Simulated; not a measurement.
# CH4N (quartet): correlated methods under varied settings at distance C1–H5 along a hydrogen transfer = 1.333 Å

What do other methods and options give for CH4N (quartet) at this geometry, and how long do they take?

Program: an electronic-structure code, Gaussian basis. Level of theory: the settings change from run to run. These are calculated values, not measurements.

5 further runs of the same task are left out: 3 that didn't finish, 2 set aside as unsound or not needed.

## (1) What is computed

The geometry derives from fragments relaxed apart (PBE0/def2-TZVP) and kept rigid, so it is no stationary point. A hydrogen atom is moved between rigid fragments.

6 atoms, charge 0, spin multiplicity 4.

Atoms are counted from 1 here; the program's logs count them from 0.

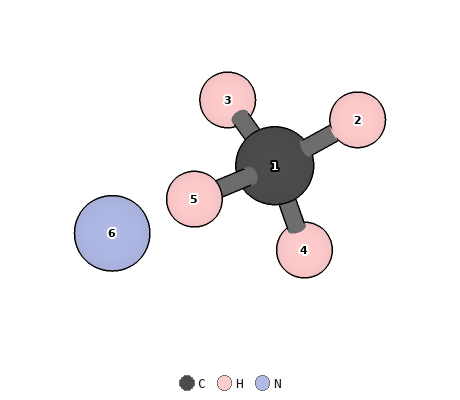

The geometry (carbon dark grey, hydrogen pink, nitrogen light blue); atoms are numbered from 1 in the order of the file.

## (2) HF/cc-pVDZ

The input, in.yaml:

```yaml
crystal:
  periodic: [false, false, false]
  atoms:
    - {symbol: C, position_ang: [-1.265772, 0.000000, 0.000000]}
    - {symbol: H, position_ang: [-1.628978, 1.027301, 0.000000]}
    - {symbol: H, position_ang: [-1.628978, -0.513650, 0.889668]}
    - {symbol: H, position_ang: [-1.628978, -0.513650, -0.889669]}
    - {symbol: H, position_ang: [0.067228, 0.000000, 0.000000]}
    - {symbol: N, position_ang: [1.432228, 0.000000, 0.000000]}
basis:
  gaussian: {orbitals: cc-pVDZ, point_charges: [{charge: 0.50, position_ang: [6.261, 0.983, -0.971]}]}
magnetization: {spin_polarized: false, initial_magnetization: 3}
hamiltonian: {xc: hf}
accuracy: high
output: {forces: true, orbitals: {seedname: orbitals}}
```

Started as:

```console
$ dft run in.yaml --threads 1 --pin off --events-out ev --progress --plain --max-ram 2393MiB
```

What it wrote:

```text
Functional definition: HF
  name "HF"
  cite "Fock, Z. Phys. 61, 126 (1930) doi:10.1007/BF01340294"
  parent pbe
  exchange = exact_x
  correlation = 0
1066 factors; integrals over basis functions are off by at most 3.0e-9 eV
mean field evaluation 1: about -2570.2049 eV, gradient 1.8e1 eV
mean field evaluation 2: about -2570.2341 eV, gradient 1.8e1 eV
mean field evaluation 4: about -2571.7402 eV, gradient 3.5e0 eV
mean field evaluation 8: about -2571.8957 eV, gradient 6.2e-1 eV
mean field evaluation 16: about -2571.9000 eV, gradient 1.2e-6 eV
mean field -2571.90000423 eV, -94.5155818589 hartree, gradient 4.1e-8 eV, S^2 3.750000; 0 other end points of the search recorded, 0 dependent functions left out
the calculation of the forces begins
reference -2571.90000423 eV, -94.5155818589 hartree; 10, 7 occupied and 38, 41 virtual orbitals, 1066 factors
Total energy: -2571.90000423 eV, -94.5155818589 hartree
Atom 0 at    -1.265772     0.000000     0.000000 Å, force     2.852183    -0.000130    -0.000201 eV/Å
Atom 1 at    -1.628978     1.027301     0.000000 Å, force     0.145716     0.101534     0.000744 eV/Å
Atom 2 at    -1.628978    -0.513650     0.889668 Å, force     0.150223    -0.048858     0.084460 eV/Å
Atom 3 at    -1.628978    -0.513650    -0.889669 Å, force     0.147049    -0.050941    -0.086586 eV/Å
Atom 4 at     0.067228     0.000000     0.000000 Å, force    -6.200088    -0.003599     0.003556 eV/Å
Atom 5 at     1.432228     0.000000     0.000000 Å, force     2.910799     0.003802    -0.003755 eV/Å
Dipole moment:    -0.045122    -0.004319     0.004247 e Å
```

Run time: 1.2 s. Hardware: 1 thread of Intel Xeon Platinum 8259CL at 2.50GHz, shared host.

## (3) MP2 on UHF/cc-pVDZ

Edit in.yaml of step 2 so:

```diff
@@ -10,6 +10,6 @@
 basis:
-  gaussian: {orbitals: cc-pVDZ, point_charges: [{charge: 0.50, position_ang: [6.261, 0.983, -0.971]}]}
-magnetization: {spin_polarized: false, initial_magnetization: 3}
-hamiltonian: {xc: hf}
+  gaussian: {orbitals: cc-pVDZ}
+magnetization: {spin_polarized: true, initial_magnetization: 3}
+correlation: {method: mp2, electrons: outside_noble_gas}
 accuracy: high
-output: {forces: true, orbitals: {seedname: orbitals}}
+output: {forces: true}
```

Same command.

What it wrote:

```text
Functional definition: HF
  name "HF"
  cite "Fock, Z. Phys. 61, 126 (1930) doi:10.1007/BF01340294"
  parent pbe
  exchange = exact_x
  correlation = 0
1066 factors; integrals over basis functions are off by at most 3.0e-9 eV
mean field evaluation 1: about -2570.5082 eV, gradient 1.5e1 eV
mean field evaluation 2: about -2570.5418 eV, gradient 1.5e1 eV
mean field evaluation 4: about -2572.0968 eV, gradient 2.3e0 eV
mean field evaluation 8: about -2572.1687 eV, gradient 6.6e-4 eV
mean field evaluation 16: about -2572.1687 eV, gradient 9.3e-9 eV
mean field -2572.16869987 eV, -94.5254562416 hartree, gradient 9.7e-9 eV, S^2 3.787979; 0 other end points of the search recorded, 0 dependent functions left out
2 core orbitals not correlated: weight in the atoms' cores, before any rotation towards them, 1.000 or more for the frozen orbitals, at most 0.000 for the correlated occupied ones
reference -2572.16869987 eV, -94.5254562416 hartree; 8, 5 occupied and 38, 41 virtual orbitals, 1066 factors
second order -6.67104082 eV of doubles, -0.00000000 eV of singles
the calculation of the forces begins
Total energy: -2578.83974068 eV, -94.7706124697 hartree
Atom 0 at    -1.265772     0.000000     0.000000 Å, force     2.432838     0.000017    -0.000000 eV/Å
Atom 1 at    -1.628978     1.027301     0.000000 Å, force     0.063044     0.448433     0.000000 eV/Å
Atom 2 at    -1.628978    -0.513650     0.889668 Å, force     0.063038    -0.224225     0.388366 eV/Å
Atom 3 at    -1.628978    -0.513650    -0.889669 Å, force     0.063038    -0.224225    -0.388366 eV/Å
Atom 4 at     0.067228     0.000000     0.000000 Å, force    -4.244828    -0.000000    -0.000000 eV/Å
Atom 5 at     1.432228     0.000000     0.000000 Å, force     1.622869     0.000000     0.000000 eV/Å
Dipole moment:    -0.040877    -0.000000    -0.000000 e Å
```

Run time: 1.9 s. Hardware: 1 thread of Intel Xeon Platinum 8259CL at 2.50GHz, shared host.

From the report: ⟨S²⟩ of the determinant 3.788 (pure quartet: 3.75).

## (4) CCSDT(Q)/6-31G

Edit in.yaml of step 3 so:

```diff
@@ -10,6 +10,7 @@
 basis:
-  gaussian: {orbitals: cc-pVDZ}
-magnetization: {spin_polarized: true, initial_magnetization: 3}
-correlation: {method: mp2, electrons: outside_noble_gas}
+  gaussian: {orbitals: 6-31G, fitting: {mean_field: def2-universal-jkfit}}
+magnetization: {spin_polarized: false, initial_magnetization: 3}
+hamiltonian: {xc: {name: PBE}}
+correlation: {method: ccsdt_q, electrons: outside_noble_gas}
 accuracy: high
-output: {forces: true}
+scf: {omitted_lower_state_checks: [cluster_reference]}
```

Launched as before.

What it wrote:

```text
Functional definition: PBE
  name "PBE"
  cite "Perdew, Burke & Ernzerhof, Phys. Rev. Lett. 77, 3865 (1996) doi:10.1103/PhysRevLett.77.3865"
  parent pbe
  parameter kappa = 0.804
  parameter beta = 0.06672455060314922
  exchange = pbe_x(kappa = kappa, mu = beta*pi^2/3)
  correlation = pbe_c(beta = beta)
these checks for a lower state are left out or cut short: cluster_reference
224 factors; integrals over basis functions are off by at most 4.3e-2 eV
mean field evaluation 1: about -2578.6338 eV, gradient 4.0e1 eV
mean field evaluation 2: about -2578.6341 eV, gradient 4.0e1 eV
mean field evaluation 4: about -2578.9299 eV, gradient 2.9e1 eV
mean field evaluation 8: about -2582.8725 eV, gradient 1.5e-1 eV
mean field evaluation 16: about -2582.8726 eV, gradient 1.2e-6 eV
mean field evaluation 32: about -2557.6976 eV, gradient 2.1e1 eV
mean field -2582.87259750 eV, -94.9188172241 hartree, gradient 2.4e-9 eV, S^2 3.750000; 0 other end points of the search recorded, 0 dependent functions left out
2 core orbitals not correlated: weight in the atoms' cores, before any rotation towards them, 1.000 or more for the frozen orbitals, at most 0.000 for the correlated occupied ones
reference -2570.67318441 eV, -94.4704970621 hartree; 8, 5 occupied and 16, 19 virtual orbitals, 224 factors
second order -4.08012029 eV of doubles, -0.39102065 eV of singles
cycle   1  -4.87630961 eV  change   -4.0e-1 eV  update   6.0e-2
cycle   2  -5.15024270 eV  change   -2.7e-1 eV  update   2.5e-2
cycle   3  -5.23939213 eV  change   -8.9e-2 eV  update   1.0e-2
cycle   4  -5.23847143 eV  change    9.2e-4 eV  update   3.2e-3
cycle   5  -5.23732487 eV  change    1.1e-3 eV  update   1.5e-3
cycle   6  -5.23776565 eV  change   -4.4e-4 eV  update   5.4e-4
cycle   7  -5.23789207 eV  change   -1.3e-4 eV  update   2.4e-4
cycle   8  -5.23792377 eV  change   -3.2e-5 eV  update   1.1e-4
cycle   9  -5.23795278 eV  change   -2.9e-5 eV  update   5.9e-5
cycle  10  -5.23794009 eV  change    1.3e-5 eV  update   2.4e-5
cycle  11  -5.23793584 eV  change    4.3e-6 eV  update   1.1e-5
cycle  12  -5.23794028 eV  change   -4.4e-6 eV  update   4.8e-6
cycle  13  -5.23794506 eV  change   -4.8e-6 eV  update   2.1e-6
cycle  14  -5.23794661 eV  change   -1.5e-6 eV  update   9.2e-7
cycle  15  -5.23794707 eV  change   -4.6e-7 eV  update   4.1e-7
cycle  16  -5.23794719 eV  change   -1.3e-7 eV  update   1.9e-7
cycle  17  -5.23794721 eV  change   -1.6e-8 eV  update   8.6e-8
cycle  18  -5.23794720 eV  change    7.6e-9 eV  update   4.4e-8
cycle  19  -5.23794721 eV  change   -1.0e-8 eV  update   2.6e-8
cycle  20  -5.23794722 eV  change   -9.8e-9 eV  update   1.6e-8
cycle  21  -5.23794720 eV  change    2.1e-8 eV  update   1.3e-8
cycle  22  -5.23794720 eV  change  -6.8e-10 eV  update   5.9e-9
cycle  23  -5.23794720 eV  change    2.0e-9 eV  update   2.9e-9
cycle  24  -5.23794720 eV  change  -5.3e-10 eV  update   1.1e-9
perturbative correction -0.00565814 eV, -0.0002079328 hartree
Total energy: -2575.91678974 eV, -94.6631960040 hartree
Checks for a lower state left out: cluster_reference
```

Wall time 12 s (1 thread of Intel Xeon Platinum 8259CL at 2.50GHz, shared host); peak memory 0.26 GiB.

From the report: correlation -5.2436 eV; T1 0.025; largest double amplitude 0.08. The orbitals are Kohn-Sham ones, so correlation energy and T1 don't compare with those on Hartree-Fock orbitals.

## (5) CISD/6-31++G**

Edit in.yaml of step 4 so:

```diff
@@ -10,7 +10,5 @@
 basis:
-  gaussian: {orbitals: 6-31G, fitting: {mean_field: def2-universal-jkfit}}
+  gaussian: {orbitals: "6-31++G**"}
 magnetization: {spin_polarized: false, initial_magnetization: 3}
-hamiltonian: {xc: {name: PBE}}
-correlation: {method: ccsdt_q, electrons: outside_noble_gas}
-accuracy: high
-scf: {omitted_lower_state_checks: [cluster_reference]}
+correlation: {active_space: {ras: {orbitals: [5, 3, 52], electrons: 13, max_holes: 2, max_particles: 2}, fixed_orbitals: true}}
+scf: {lower_state_search: off}
```

The command is unchanged.

What it wrote:

```text
Functional definition: HF
  name "HF"
  cite "Fock, Z. Phys. 61, 126 (1930) doi:10.1007/BF01340294"
  parent pbe
  exchange = exact_x
  correlation = 0
these checks for a lower state are left out or cut short: stability, starts, cluster_reference, orbital_swaps, neighbouring_geometries, increment
580 factors; integrals over basis functions are off by at most 9.2e-4 eV
mean field evaluation 1: about -2569.3188 eV, gradient 2.4e1 eV
mean field evaluation 2: about -2569.3366 eV, gradient 2.4e1 eV
mean field evaluation 4: about -2571.6250 eV, gradient 3.7e0 eV
mean field evaluation 8: about -2571.8170 eV, gradient 2.0e-1 eV
mean field evaluation 16: about -2571.8179 eV, gradient 3.2e-6 eV
mean field -2571.81785676 eV, -94.5125629951 hartree, gradient 3.2e-6 eV, S^2 3.750000; 0 other end points of the search recorded, 0 dependent functions left out
reference -2571.81785676 eV, -94.5125629951 hartree; 10, 7 occupied and 52, 55 virtual orbitals, 580 factors
state -2579.33257612 eV, -94.7887238382 hartree
Total energy: -2579.33257612 eV, -94.7887238382 hartree
Checks for a lower state left out: stability, starts, cluster_reference, orbital_swaps, neighbouring_geometries, increment
```

It took 49 s on 1 thread of Intel Xeon Platinum 8259CL at 2.50GHz, shared host; peak memory 0.27 GiB.

From the report: 450,444 determinants.

## (6) The runs in one table

Where basis and cores are those of an earlier UCCSDT(Q)/cc-pVDZ run (-2580.1590 eV), and the state is the same kind, the miss against it is given.

```csv
level,correlated,functions,energy (eV),from UCCSDT(Q) (meV),time
HF/cc-pVDZ (beside a point charge),,48,-2571.9000,,1.2 s
MP2 on UHF/cc-pVDZ,outside noble gas,48,-2578.8397,1319.3,1.9 s
CCSDT(Q)/6-31G (on PBE orbitals),outside noble gas,26,-2575.9168,,12 s
CISD/6-31++G**,valence,62,-2579.3326,,49 s
```

## (7) Outcome

```
quantity                                      value
    runs                                          4
quickest  HF/cc-pVDZ (beside a point charge), 1.2 s
 slowest                       CISD/6-31++G**, 49 s
```

In words: Total energies in different bases, with other cores or another treatment of relativity can't be set against each other. CISD/6-31++G** took 42 times as long as HF/cc-pVDZ (beside a point charge); the jobs differ in more than the method.
